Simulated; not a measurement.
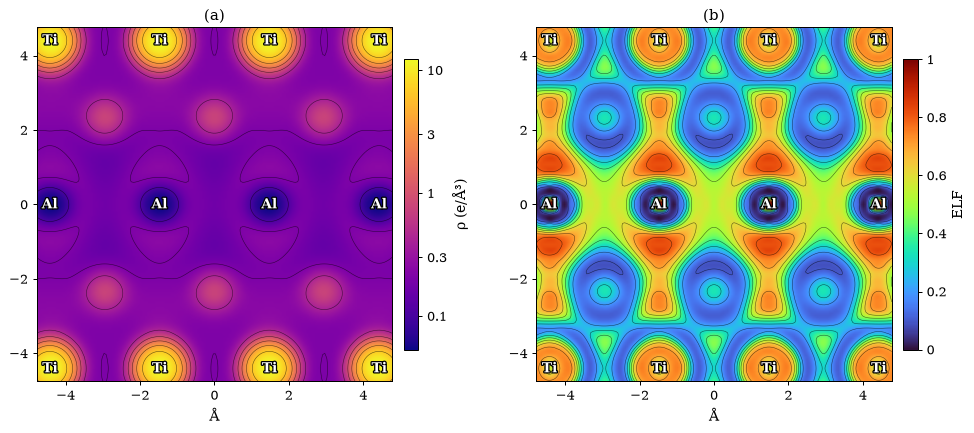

Ti₃Al. (a) valence pseudo-density; (b) electron localisation function on the (010) plane of the conventional cell.

Space group P-6m2; a point of a scan over the structure, not its minimum; a structure from a database of computed crystals, not necessarily the ambient phase; changed on purpose from its base cell (shift of Ti2 along [0 0 1], its symmetry partners moved alike: +0.150 A in the relaxed cell; c/a of the conventional cell at fixed volume 2.9877); not relaxed (largest force 1.4 eV/Å); computed without spin polarisation; PAW files of the earlier set (soft_1).

Theory: DFT PBEsol, scalar-relativistic, plane waves, PAW.

Core electrons are frozen (PAW), and the valence fields are smoothed inside the atomic spheres.

Input

```
crystal:
  lattice:
    - [2.9488768782, 0.0, 0.0]
    - [-1.4744384391, 2.5538022892, 0.0]
    - [0.0, 0.0, 8.8103594491]
  atoms:
    - { symbol: Ti, position: [0.6666666667, 0.3333333333, 0.0] }
    - { symbol: Ti, position: [0.3333333333, 0.6666666667, 0.7675875759] }
    - { symbol: Ti, position: [0.3333333333, 0.6666666667, 0.2324124241] }
    - { symbol: Al, position: [0.6666666667, 0.3333333333, 0.5] }
basis:
  ecutwfc: 520.0
kpoints:
  mp_grid: { grid: [15, 15, 6] }
hamiltonian:
  xc: pbesol
  pseudopotentials: { kind: paw, paw: { folder: soft_1 } }
scf:
  occupations: { method: gaussian, width: 0.15 }
output:
  forces: true
  stress: true
  eigenvalues: true
  write_density: true
  write_potential: true
  elf: true
  volumetric_format: npy
```

Command:

```sh
dft run input.yaml --threads 2 --pin off --max-ram 4096MiB --backend cpu --events-out ev --progress --plain --runs-dir out
```

Below, planes, directions and counts refer to the conventional cell (a = 2.95 Å, b = 2.95 Å, c = 8.81 Å, α = 90.00°, β = 90.00°, γ = 120.00°).

Q: Interpret the plot.

A:
- The plane passes through Ti and Al nuclei.
- Atoms just off the plane (Ti, 0.9 Å away) can leave unmarked features too.
- Al–Al (2.95 Å): ρ at the midpoint is about 0.17 e/Å³; the ELF is about 0.55 at the midpoint.
- Ti–Ti (2.95 Å): ρ at the midpoint is about 0.21 e/Å³; the ELF is about 0.30 at the midpoint.
- Between the atoms the lowest density in this plane is 0.15 e/Å³.
- The ELF has a maximum of about 0.75 in the space between the atoms, 1.7 Å from four Ti atoms, on no atom or two-centre bond.
- The features right at Ti lie inside the PAW spheres, where the map follows smoothed inner orbitals and isn't to be read closely.

Time and hardware: the PBEsol single point behind this (4 atoms in its input) took 25 s on 2 threads of Arm Neoverse N1, with a peak memory of 0.46 GiB. The host was shared, and the program was a development build.
